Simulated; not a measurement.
# SiN2H+ (triplet): inputs that go wrong

2 inputs are run for SiN2H+ (triplet) as typed; the log has to tell whether the result can be used and what must change.

Computed with an electronic-structure code, Gaussian basis. Level: the settings change from run to run.

23 further runs of the same task are left out: 4 for a known fault of the program, 6 that didn't finish, 13 set aside as unsound or not needed. Runs told in other sessions of the task aren't counted.

## (1) The geometry

The geometry is a PBE0/def2-TZVP stationary point (not a proven minimum) of the parent state, kept for this charge and spin.

4 atoms, charge 1, spin multiplicity 3.

Atoms are counted from 1 here; the program's logs count them from 0.

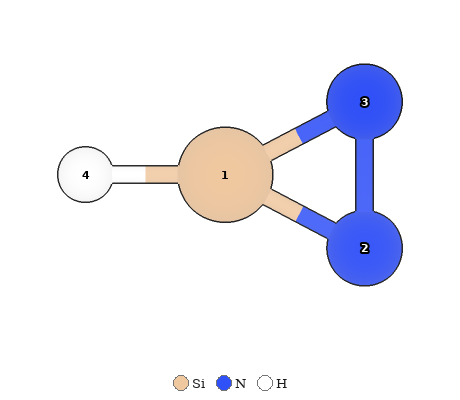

The geometry (silicon light orange, nitrogen blue, hydrogen white); atoms are numbered from 1 in the order of the file.

## (2) Input 1

Input file in.yaml:

```yaml
crystal:
  periodic: [false, false, false]
  atoms:
    - {symbol: Si, position_ang: [0.000000, 0.000000, 0.693477]}
    - {symbol: N, position_ang: [0.000000, -0.773207, -0.773173]}
    - {symbol: N, position_ang: [0.000000, 0.773207, -0.773173]}
    - {symbol: H, position_ang: [0.000000, 0.000000, 2.165363]}
basis:
  gaussian: {orbitals: cc-pVDZ}
total_charge: 1
magnetization: {spin_polarized: false, initial_magnetization: 2}
correlation: {method: ccsd(t), electrons: outside_noble_gas}
scf: {lower_state_search: off}
```

Launch:

```console
dft run in.yaml --threads 1 --pin off --events-out ev --progress --plain --max-ram 2393MiB
```

Log:

```text
Error: YAML parse error: error: line 12 column 23: unknown variant `ccsd(t)`, expected one of mp2, rpa, ccsd, ccsd_t, bccd, bccd_t, ccsdt, ccsdt_q, ccsdt_q_b, ccsdtq, fci, sc_nevpt2, fic_nevpt4_sd, fic_mrcisd_q, fic_mrcisd_q_relaxed
  --> <input>:12:23
   |
10 | total_charge: 1
11 | magnetization: {spin_polarized: false, initial_magnetization: 2}
12 | correlation: {method: ccsd(t), electrons: outside_noble_gas}
   |                       ^ unknown variant `ccsd(t)`, expected one of mp2, rpa, ccsd, ccsd_t, bccd, bccd_t, ccsdt, ccsdt_q, ccsdt_q_b, ccsdtq, fci, sc_nevpt2, fic_nevpt4_sd, fic_mrcisd_q, fic_mrcisd_q_relaxed
13 | scf: {lower_state_search: off}
   |
```

Run time: 0.03 s. Hardware: 1 thread of Arm Neoverse V1, shared host.

Diagnosis: The run was refused. The method's name isn't one that the program knows. Fix: name one from the list in the message.

## (3) Input 2

Input file in.yaml:

```yaml
crystal:
  periodic: [false, false, false]
  atoms:
    - {symbol: Si, position_ang: [0.000000, 0.000000, 0.693477]}
    - {symbol: N, position_ang: [0.000000, -0.773207, -0.773173]}
    - {symbol: N, position_ang: [0.000000, 0.773207, -0.773173]}
    - {symbol: H, position_ang: [0.000000, 0.000000, 2.165363]}
basis:
  gaussian: {orbitals: cc-pVDZ}
total_charge: 1
magnetization: {spin_polarized: false, initial_magnetization: 2}
correlation: {active_space: {ras: {orbitals: [6, 2, 36], electrons: 15, max_holes: 2, max_particles: 2}, fixed_orbitals: true}}
scf: {lower_state_search: off}
output: {forces: true}
```

Launched as before.

Log:

```text
Functional definition: HF
  name "HF"
  cite "Fock, Z. Phys. 61, 126 (1930) doi:10.1007/BF01340294"
  parent pbe
  exchange = exact_x
  correlation = 0
these checks for a lower state are left out or cut short: starts, cluster_reference, orbital_swaps, neighbouring_geometries, increment
503 factors; integrals over basis functions are off by at most 1.1e-3 eV
mean field evaluation 1: about -10823.3394 eV, gradient 3.3e1 eV
mean field evaluation 2: about -10823.3472 eV, gradient 3.3e1 eV
mean field evaluation 4: about -10826.7173 eV, gradient 2.7e0 eV
mean field evaluation 8: about -10826.7543 eV, gradient 2.8e-4 eV
mean field evaluation 16: about -10826.7239 eV, gradient 9.5e-1 eV
mean field evaluation 32: about -10826.8396 eV, gradient 6.8e-1 eV
mean field -10826.94756083 eV, -397.8829840920 hartree, gradient 2.9e-6 eV, S^2 2.000000; 3 other end points of the search recorded, 0 dependent functions left out
reference -10826.94756083 eV, -397.8829840920 hartree; 15, 13 occupied and 36, 38 virtual orbitals, 503 factors
Error: 15 electrons in 44 orbitals form no window around the highest filled level of the reference
```

Wall time 1.1 s (1 thread of Arm Neoverse V1, shared host).

Diagnosis: The run stopped with an error. The electron count of the restricted space is wrong. Fix: count the correlated electrons again.

## (4) How the runs ended

| input | level | ended | cause | time |
| --- | --- | --- | --- | --- |
| 1 | 'ccsd(t)'/cc-pVDZ | refused | the method's name isn't one that the program knows | 0.03 s |
| 2 | CISD/cc-pVDZ | stopped by an error | the electron count of the restricted space is wrong | 1.1 s |

1 refused, 1 stopped by an error.
